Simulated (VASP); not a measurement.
# The band structure of Sr₂TaGaO₆ by LDA, r²SCAN and TB-mBJ

Sr₂TaGaO₆ in the tetragonal space group I4/m, with a = 5.575 Å and c = 7.895 Å. The same cell and path were run with LDA, r²SCAN and TB-mBJ in VASP. Each set has its zero at its own valence-band top.

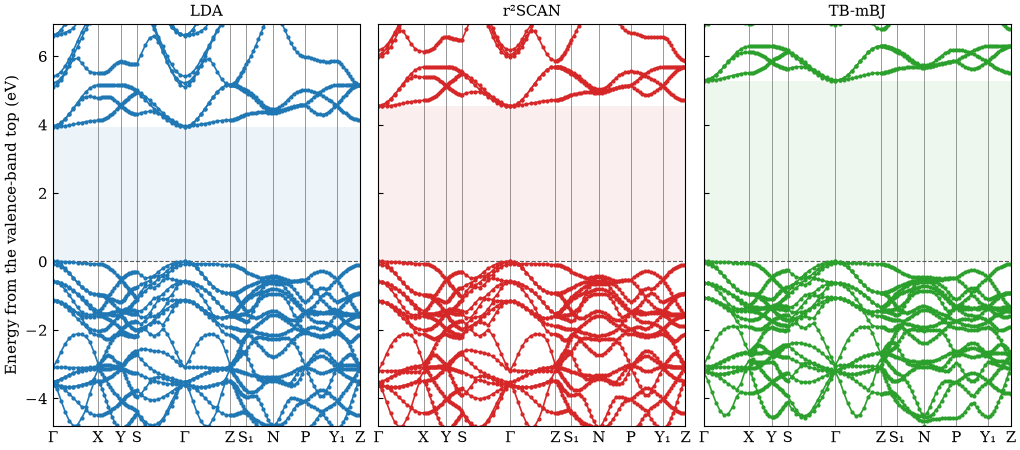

```
functional  gap on the path (eV)  smallest vertical gap (eV)  valence top  conduction bottom
       LDA                  3.93                        3.93            Γ                  Γ
    r²SCAN                  4.53                        4.53            Γ                  Γ
    TB-mBJ                  5.28                        5.28            Γ                  Γ
```

TB-mBJ gives the widest gap on this path, 5.28 eV, and LDA the narrowest, 3.93 eV: 1.35 eV apart. Both band edges stay at the same points. No spin–orbit coupling is included, which for Ta changes the bands noticeably.

Unless a measurement is named, the values are calculated.

Run times and hardware (VASP, SCF and bands, Sr2TaGaO6, 10 atoms, k-mesh 4×4×4, cutoff 520 eV), all on 8 MPI ranks of Intel Xeon 6975P-C (Granite Rapids), shared host:

| level | wall time |
| --- | --- |
| LDA | 89 s |
| r2SCAN | 4.2 min |
| TB-mBJ | 3.1 min |
